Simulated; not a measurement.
# CdO (Monteponite, Fm-3m): phonons up a ladder of methods, part 2 of 3

Aim: how much do the phonons of CdO (Monteponite, Fm-3m) hang on the functional and the potentials, and what does each cost?

DFT PBEsol, scalar-relativistic, plane waves, PAW; PAW set soft_1 (the session's first sound run).

So far. Step 3 (Relaxing to small forces for the phonons): The forces vanish by symmetry and the pressure is 0.008 GPa, within the tolerances set. The cell now holds 12.90 Å³/atom.

## (4) Phonons at this level, level PBEsol, PAW; PAW set soft 1

Phonons at the base level, against which the other rungs are read.

Contents of input.yaml:

```yaml
crystal:
  lattice:
    - [0.0, 2.3452758414, 2.3452758414]
    - [2.3452758414, 0.0, 2.3452758414]
    - [2.3452758414, 2.3452758414, 0.0]
  atoms:
    - { symbol: Cd, position: [0.0, 0.0, 0.0] }
    - { symbol: O, position: [0.5, 0.5, 0.5] }
kpoints:
  mp_grid: { grid: [16, 16, 16] }
hamiltonian:
  xc: pbesol
  pseudopotentials: { kind: paw, paw: { folder: soft_1 }, xc_functional: pbe }
scf:
  occupations: { method: methfessel_paxton, width: 0.2 }
output:
  eigenvalues: true
phonons:
  method: dfpt
```

Run with:

```sh
> dft run input.yaml --threads 4 --pin off --max-ram 16384MiB --backend cpu --events-out ev --progress --plain --runs-dir out
```

Numbers of over 12 decimals in the logs are rounded to 6 here.

The program printed:

```text
[...]
Crystal: 2 atoms, lattice volume = 25.800 Å³
Basis set: ecut = 420 eV, 531 PW (Γ), exchange–correlation on 48×48×48 points (8 copies of the dense FFT grid, shifted against one another)
Bands: 17, of which v1, the nominal top of the filled ones, is band 13 counted from 1 (12 counted from 0)
Symmetry: 48 space group operations
k-points: 349 of 4096 (irreducible under 8 space group operations, time reversal used)
[...]
SCF iter   1: F=—  HF=-8745.030138 eV  |F-HF|=—  |Δ(HF+E_count)|=         —  Δρ=9.72e-2  dr2=1.79e0  ethr=3.10e-3  ⟨swp⟩=4.1  Hψ=24818  notcnv=0
[...]
SCF iter  10: F=-8744.552898 eV  HF=-8744.552898 eV  |F-HF|=7.28e-12  |Δ(HF+E_count)|=  7.28e-11  S|Δr|=    0.00e0  Δρ=1.07e-7  dr2=1.50e-12  ethr=1.00e-12  ⟨swp⟩=5.0  Hψ=22632  notcnv=0
SCF 1 converged in 10 iterations: F = -8744.552898 eV  dr2 = 1.50e-12
[...]
DFPT response loops at Γ: preconditioner auto → Kerker (q_TF=auto, 2.732 Å⁻¹) (partly filled bands, converged f_vac=0.000); β = 1.00, the filter's whole step (`scf.mixing.beta` (0.50) is not read by the response loops under this deck's `scf.mixing.preconditioner`; to damp them name `kerker` or `kerker_dos`, under which they read `scf.mixing.beta`, and type it under 1.00, their step now; both keys bind the ground state too); Broyden in place of MSR1
SCF converged after 10 iterations
[...]
Free energy (F): -8744.552898 eV
[...]
Internal energy: -8744.555769 eV  (E = F + TS)
E sigma→0 (E₀):  -8744.553616 eV
Entropy (-TS):   0.002870 eV (1.435 meV/atom)
Fermi energy:    12.666395 eV
[...]
--- Band table (eV; the first three rows and the last of 349) ---
  k-point 0: bands = [... 9 lower, 6.2678, 11.2131, 11.2131, 11.2131, 12.1220, 26.9272, 29.5503, 29.5503]
  k-point 1: bands = [... 9 lower, 6.2356, 10.7312, 11.2723, 11.2723, 12.6610, 26.5373, 28.9907, 29.1854]
  k-point 2: bands = [... 9 lower, 6.1761, 10.0609, 11.4371, 11.4371, 13.5074, 25.4315, 28.3494, 28.3494]
  k-point 348: bands = [... 9 lower, 6.8859, 9.5639, 9.5639, 10.7143, 18.5924, 21.4314, 21.4314, 23.2895]
--- Phonons (Γ-DFPT): 2 representative perturbations + reference, on 349 of 4096 k-points (Σ response iterations 8) ---
  k mesh reduced under 8 symmetry operations, with k and −k counted as one. Each operation leaves every solved perturbation unchanged. A smaller set is not used because it would not reduce the number of displacements times k-points to solve
  ASR residual: 5.890e-5 → 0.000e0 eV/Å²; symmetrization residual: 7.234e-7 eV/Å²
  ASR residual per site (eV/Å²): 5.89e-5 1.57e-5
  Γ frequencies (cm⁻¹): 0.00 0.00 0.00 253.62 253.62 253.62
  non-analytic LO–TO correction: not included (Born effective charges unavailable; polar crystals: no LO–TO splitting at Γ)
```

Run time: 12 s. Hardware: 4 threads of Arm Neoverse V1, shared host; peak memory 0.72 GiB; 43 s of CPU time.

Numbers from this step:

* sum-rule residual before enforcement: 5.89e-5 eV/Å²
* point group: m-3m
* highest optical mode at the zone centre (no LO-TO term): 253.6 cm⁻¹
* lowest optical zone-centre mode: 253.6 cm⁻¹

Patterns of degenerate modes are one choice out of their space. Modes at Γ, with each element's share of the kinetic energy:

```tsv
mode	frequency (cm⁻¹)	symmetry	Cd %	O %
1	0.0	acoustic	88	12
2	0.0	acoustic	88	12
3	0.0	acoustic	88	12
4	253.6	T1u	12	88
5	253.6	T1u	12	88
6	253.6	T1u	12	88
```

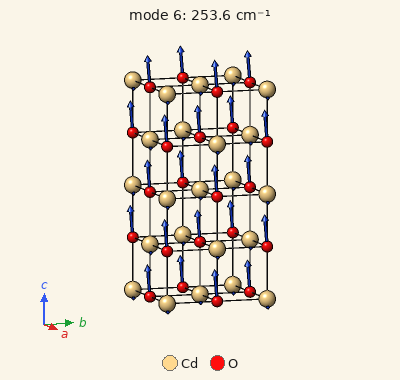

Displacement patterns of mode 6 at Γ; arrows are exaggerated. 1×1×2 conventional cells are drawn. Some periodic images of atoms are drawn too.

Acoustic zeros apart, the lowest mode solved is real, 254 cm⁻¹.

## (5) Relaxation at the next level, level LDA, PAW; PAW set soft 1

LDA is the simplest rung. It overbinds, so a smaller cell is to be expected. The cell is relaxed at this level first, starting from the base cell; the level goes from PBEsol, PAW; PAW set soft_1 to LDA, PAW; PAW set soft_1.

This step: DFT LDA, scalar-relativistic, plane waves, PAW; PAW set soft_1.

input.yaml, the sections that differ from step 4:

```yaml
hamiltonian:
  xc: lda
  pseudopotentials: { kind: paw, paw: { folder: soft_1 }, xc_functional: pbe }
output:
  forces: true
  stress: true
  eigenvalues: true
relax:
  adjacent_minimum: "off"
  f_tol: 0.001
  max_steps: 60
  cell: { stress_tol: 0.01 }
# crystal, kpoints, scf: as in step 4
# phonons: removed
```

The program printed:

```text
[...]
Crystal: 2 atoms, lattice volume = 25.800 Å³
Basis set: ecut = 420 eV, 531 PW (Γ)
Bands: 17, of which v1, the nominal top of the filled ones, is band 13 counted from 1 (12 counted from 0)
Symmetry: 48 space group operations
[...]
k-points: 145 of 4096
[...]
k-point 144: bands = [... 9 lower, 7.4245, 9.8820, 9.8820, 11.1112, 19.1650, 22.0224, 22.0224, 23.9437]
--- Relaxed structure (5 steps of the walk, 5 accepted, 2 SCFs on fresh bases) ---
[...]
cell:  # Å, volume = 24.8907 Å³
    - [0, 2.317407, 2.317407]
    - [2.317407, 0, 2.317407]
    - [2.317407, 2.317407, 0]
  atoms:
    - { symbol: Cd, position: [0, 0, 0] }
    - { symbol: O, position: [0.5, 0.5, 0.5] }
[key lines of the parts left out:]
SCF converged after 6 iterations
Free energy (F): -8672.796834 eV
Fermi energy:    13.165733 eV
P = ⅓ Tr σ = -0.0044 GPa (-0.044 kbar)
```

It took 6.4 s on 4 threads; peak memory 0.41 GiB.

Step by step:

```tsv
step	energy less that of the first step (eV)	largest force component (eV/Å)	pressure (GPa)	volume (Å³)
1	0.0000	0.0000	-5.35	25.80
2	-0.0174	0.0000	1.47	24.69
3	-0.0178	0.0000	-0.09	24.92
4	-0.0178	0.0000	0.00	24.91
5*	-0.0157	0.0000	-0.13	24.91
6	-0.0157	0.0000	0.00	24.89
7*	-0.0157	0.0000	0.00	24.89
```

Relaxation steps marked * repeat the geometry before them on a plane-wave basis chosen anew for their cell, so energy and pressure can jump there.

The run keeps the 48 symmetry operations that it works with, so distortions that break them were not tested.

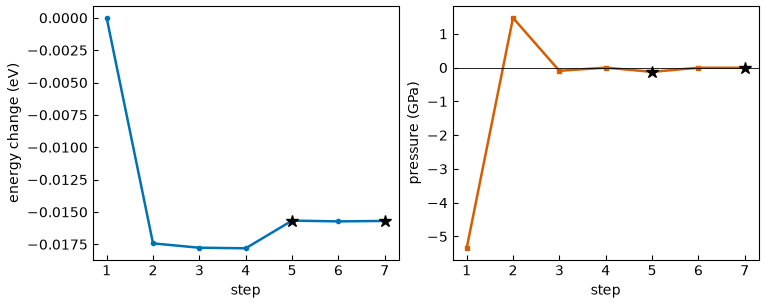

Energy and pressure along the relaxation. Stars mark steps on a basis chosen anew.

```tsv
conventional cell, symmetrised	before	after	change
a (Å)	4.691	4.635	-1.2 %
b (Å)	4.691	4.635	-1.2 %
c (Å)	4.691	4.635	-1.2 %
volume (Å³/atom)	12.90	12.45	-3.5 %
```

Final coordinates:

```xyz
2
Lattice="0.0000 2.3174 2.3174 2.3174 0.0000 2.3174 2.3174 2.3174 0.0000" Properties=species:S:1:pos:R:3 pbc="T T T"
Cd    0.0000    0.0000    0.0000
O     2.3174    2.3174    2.3174
```

Numbers from this step:

| Quantity | Value |
| --- | --- |
| pressure | -0.004363 GPa |
| volume per atom | 12.45 Å³ |

The volume is 12.45 Å³/atom, -3.5 % against the base level.

The cell shrank by 3.5 % in volume.

## (6) Phonons at this level, level LDA, PAW; PAW set soft 1

Phonons at this level's own cell.

input.yaml, the sections that differ from step 5:

```yaml
crystal:
  lattice:
    - [0.0, 2.3174066727, 2.3174066727]
    - [2.3174066727, 0.0, 2.3174066727]
    - [2.3174066727, 2.3174066727, 0.0]
  atoms:
    - { symbol: Cd, position: [0.0, 0.0, 0.0] }
    - { symbol: O, position: [0.5, 0.5, 0.5] }
output:
  eigenvalues: true
phonons:
  method: dfpt
# kpoints, hamiltonian, scf: as in step 5
# relax: removed
```

The program printed:

```text
[...]
Crystal: 2 atoms, lattice volume = 24.891 Å³
Basis set: ecut = 420 eV, 531 PW (Γ), exchange–correlation on 48×48×48 points (8 copies of the dense FFT grid, shifted against one another)
Bands: 17, of which v1, the nominal top of the filled ones, is band 13 counted from 1 (12 counted from 0)
Symmetry: 48 space group operations
k-points: 349 of 4096 (irreducible under 8 space group operations, time reversal used)
[...]
k-point 1: bands = [... 9 lower, 6.6704, 11.1001, 11.6181, 11.6181, 13.2011, 27.1221, 29.7003, 29.9247]
  k-point 2: bands = [... 9 lower, 6.6042, 10.4264, 11.8043, 11.8043, 14.0519, 26.0461, 29.0582, 29.0582]
  k-point 348: bands = [... 9 lower, 7.4245, 9.8820, 9.8820, 11.1112, 19.1650, 22.0224, 22.0224, 23.9437]
[...]
ASR residual: 1.040e-5 → 0.000e0 eV/Å²; symmetrization residual: 4.422e-7 eV/Å²
  ASR residual per site (eV/Å²): 1.04e-5 4.03e-6
  Γ frequencies (cm⁻¹): 0.00 0.00 0.00 267.92 267.92 267.92
[...]
[key lines of the parts left out:]
SCF converged after 8 iterations
Free energy (F): -8672.796835 eV
Fermi energy:    13.165733 eV
```

It took 11 s on 4 threads; peak memory 0.7 GiB.

The highest optical mode at the zone centre (no LO-TO term) is 267.9 cm⁻¹, +14.3 cm⁻¹ against the base run, at a volume -3.5 % from the base.

## (7) Relaxation at the next level, level PBE, PAW; PAW set soft 1

PBE is the common GGA; it tends to give cells a little large. The cell is relaxed at this level first, starting from the base cell; the level goes from PBEsol, PAW; PAW set soft_1 to PBE, PAW; PAW set soft_1.

This step: DFT PBE, scalar-relativistic, plane waves, PAW; PAW set soft_1.

Contents of input.yaml:

```yaml
crystal:
  lattice:
    - [0.0, 2.3452758414, 2.3452758414]
    - [2.3452758414, 0.0, 2.3452758414]
    - [2.3452758414, 2.3452758414, 0.0]
  atoms:
    - { symbol: Cd, position: [0.0, 0.0, 0.0] }
    - { symbol: O, position: [0.5, 0.5, 0.5] }
kpoints:
  mp_grid: { grid: [16, 16, 16] }
hamiltonian:
  xc: pbe
  pseudopotentials: { kind: paw, paw: { folder: soft_1 } }
scf:
  occupations: { method: methfessel_paxton, width: 0.2 }
output:
  forces: true
  stress: true
  eigenvalues: true
  write_density: true
  write_potential: true
  elf: true
  volumetric_format: npy
relax:
  adjacent_minimum: "off"
  f_tol: 0.001
  max_steps: 60
  cell: { stress_tol: 0.01 }
```

The program printed:

```text
[...]
Crystal: 2 atoms, lattice volume = 25.800 Å³
Basis set: ecut = 420 eV, 531 PW (Γ), exchange–correlation on 48×48×48 points (8 copies of the dense FFT grid, shifted against one another)
Bands: 17, of which v1, the nominal top of the filled ones, is band 13 counted from 1 (12 counted from 0)
Symmetry: 48 space group operations
[...]
k-points: 145 of 4096
[...]
k-point 144: bands = [... 9 lower, 5.9820, 9.0323, 9.0323, 10.0413, 17.5754, 20.5722, 20.5722, 22.2854]
--- Relaxed structure (5 steps of the walk, 5 accepted, 2 SCFs on fresh bases) ---
[...]
cell:  # Å, volume = 27.0987 Å³
    - [0, 2.383998, 2.383998]
    - [2.383998, 0, 2.383998]
    - [2.383998, 2.383998, 0]
  atoms:
    - { symbol: Cd, position: [0, 0, 0] }
    - { symbol: O, position: [0.500000, 0.500000, 0.500000] }
[key lines of the parts left out:]
SCF converged after 6 iterations
Free energy (F): -8821.513367 eV
Fermi energy:    11.864375 eV
P = ⅓ Tr σ = 0.0061 GPa (0.061 kbar)
```

It took 6.9 s on 4 threads; peak memory 0.42 GiB.

Relaxation path:

```tsv
step	energy less that of the first step (eV)	largest force component (eV/Å)	pressure (GPa)	volume (Å³)
1	0.0000	0.0000	6.96	25.80
2	-0.0226	0.0000	-1.06	27.29
3	-0.0237	0.0000	-0.09	27.08
4	-0.0237	0.0000	0.00	27.06
5*	-0.0269	0.0000	0.17	27.06
6	-0.0269	0.0000	0.00	27.10
7*	-0.0269	0.0000	0.01	27.10
```

Relaxation steps marked * repeat the geometry before them on a plane-wave basis chosen anew for their cell, so energy and pressure can jump there.

The run keeps the 48 symmetry operations that it works with, so distortions that break them were not tested.

```tsv
conventional cell, symmetrised	before	after	change
a (Å)	4.691	4.768	+1.7 %
b (Å)	4.691	4.768	+1.7 %
c (Å)	4.691	4.768	+1.7 %
volume (Å³/atom)	12.90	13.55	+5.0 %
```

The relaxed structure:

```cif
data_structure
_symmetry_space_group_name_H-M 'P 1'
_symmetry_Int_Tables_number 1
_cell_length_a 3.3715
_cell_length_b 3.3715
_cell_length_c 3.3715
_cell_angle_alpha 60.000
_cell_angle_beta 60.000
_cell_angle_gamma 60.000
_cell_volume 27.10
loop_
_atom_site_label
_atom_site_type_symbol
_atom_site_fract_x
_atom_site_fract_y
_atom_site_fract_z
_atom_site_occupancy
Cd1 Cd 0.00000 0.00000 0.00000 1
O2 O 0.50000 0.50000 0.50000 1
```

The volume is 13.55 Å³/atom, +5.0 % against the base level.

The cell grew by 5.0 % in volume.

## (8) Phonons at this level, level PBE, PAW; PAW set soft 1

Phonons at this level's own cell.

input.yaml, the sections that differ from step 7:

```yaml
crystal:
  lattice:
    - [0.0, 2.3839984703, 2.3839984703]
    - [2.3839984703, 0.0, 2.3839984703]
    - [2.3839984703, 2.3839984703, 0.0]
  atoms:
    - { symbol: Cd, position: [0.0, 0.0, 0.0] }
    - { symbol: O, position: [0.5, 0.5, 0.5] }
output:
  eigenvalues: true
phonons:
  method: dfpt
# kpoints, hamiltonian, scf: as in step 7
# relax: removed
```

The program printed:

```text
[...]
Crystal: 2 atoms, lattice volume = 27.099 Å³
Basis set: ecut = 420 eV, 531 PW (Γ), exchange–correlation on 48×48×48 points (8 copies of the dense FFT grid, shifted against one another)
Bands: 17, of which v1, the nominal top of the filled ones, is band 13 counted from 1 (12 counted from 0)
Symmetry: 48 space group operations
k-points: 349 of 4096 (irreducible under 8 space group operations, time reversal used)
[...]
k-point 1: bands = [... 9 lower, 5.4434, 10.1223, 10.6714, 10.6714, 11.8831, 25.8432, 27.9322, 28.1130]
  k-point 2: bands = [... 9 lower, 5.3932, 9.4694, 10.8080, 10.8080, 12.7059, 24.6197, 27.2536, 27.2536]
  k-point 348: bands = [... 9 lower, 5.9820, 9.0323, 9.0323, 10.0413, 17.5754, 20.5722, 20.5722, 22.2854]
[...]
ASR residual: 7.997e-5 → 0.000e0 eV/Å²; symmetrization residual: 8.825e-7 eV/Å²
  ASR residual per site (eV/Å²): 4.54e-5 8.00e-5
  Γ frequencies (cm⁻¹): 0.00 0.00 0.00 228.04 228.04 228.04
[...]
[key lines of the parts left out:]
SCF converged after 8 iterations
Free energy (F): -8821.513367 eV
Fermi energy:    11.864373 eV
```

Run time: 12 s. Hardware: 4 threads; peak memory 0.72 GiB.

The highest optical mode at the zone centre (no LO-TO term) is 228.0 cm⁻¹, -25.6 cm⁻¹ against the base run, at a volume +5.0 % from the base.

## (9) Relaxation at the next level, level PBE+D3(BJ), PAW; PAW set soft 1, dispersion d3bj

PBE is the common GGA; it tends to give cells a little large. A dispersion correction is added, which pulls weakly bound parts together and so changes the cell and the soft modes. The cell is relaxed at this level first, starting from the base cell; the level goes from PBEsol, PAW; PAW set soft_1 to PBE+D3(BJ), PAW; PAW set soft_1. More than one thing changes, so a shift can't be laid on one alone.

This step: DFT PBE+D3(BJ), scalar-relativistic, plane waves, PAW; PAW set soft_1.

Contents of input.yaml:

```yaml
crystal:
  lattice:
    - [0.0, 2.3452758414, 2.3452758414]
    - [2.3452758414, 0.0, 2.3452758414]
    - [2.3452758414, 2.3452758414, 0.0]
  atoms:
    - { symbol: Cd, position: [0.0, 0.0, 0.0] }
    - { symbol: O, position: [0.5, 0.5, 0.5] }
kpoints:
  mp_grid: { grid: [16, 16, 16] }
hamiltonian:
  xc: pbe
  dispersion: d3bj
  pseudopotentials: { kind: paw, paw: { folder: soft_1 } }
scf:
  occupations: { method: methfessel_paxton, width: 0.2 }
output:
  forces: true
  stress: true
  eigenvalues: true
relax:
  adjacent_minimum: "off"
  f_tol: 0.001
  max_steps: 60
  cell: { stress_tol: 0.01 }
```

The program printed:

```text
[...]
Crystal: 2 atoms, lattice volume = 25.800 Å³
Basis set: ecut = 420 eV, 531 PW (Γ), exchange–correlation on 48×48×48 points (8 copies of the dense FFT grid, shifted against one another)
Bands: 17, of which v1, the nominal top of the filled ones, is band 13 counted from 1 (12 counted from 0)
Symmetry: 48 space group operations
[...]
k-points: 145 of 4096
[...]
k-point 144: bands = [... 9 lower, 6.5064, 9.4170, 9.4170, 10.4920, 18.2367, 21.1736, 21.1736, 22.9628]
--- Relaxed structure (5 steps of the walk, 5 accepted, 2 SCFs on fresh bases) ---
[...]
cell:  # Å, volume = 26.4048 Å³
    - [0, 2.363475, 2.363475]
    - [2.363475, 0, 2.363475]
    - [2.363475, 2.363475, 0]
  atoms:
    - { symbol: Cd, position: [0, 0, 0] }
    - { symbol: O, position: [0.5, 0.5, 0.5] }
[key lines of the parts left out:]
SCF converged after 6 iterations
Free energy (F): -8822.083749 eV
Fermi energy:    12.366788 eV
P = ⅓ Tr σ = -0.0018 GPa (-0.018 kbar)
```

It took 6.5 s on 4 threads; peak memory 0.41 GiB; 24 s of CPU time.

[end of part 2 of 3]

[Logs are printed without paths, hosts, clocks, repeated set-up lines and the standing remarks that a program may print on its own settings, such as how far it seeks lower states.]

[Hosts, paths, dates, database ids (printed as entryN), source tags and the programs' standing remarks are cut or masked in the printed files.]
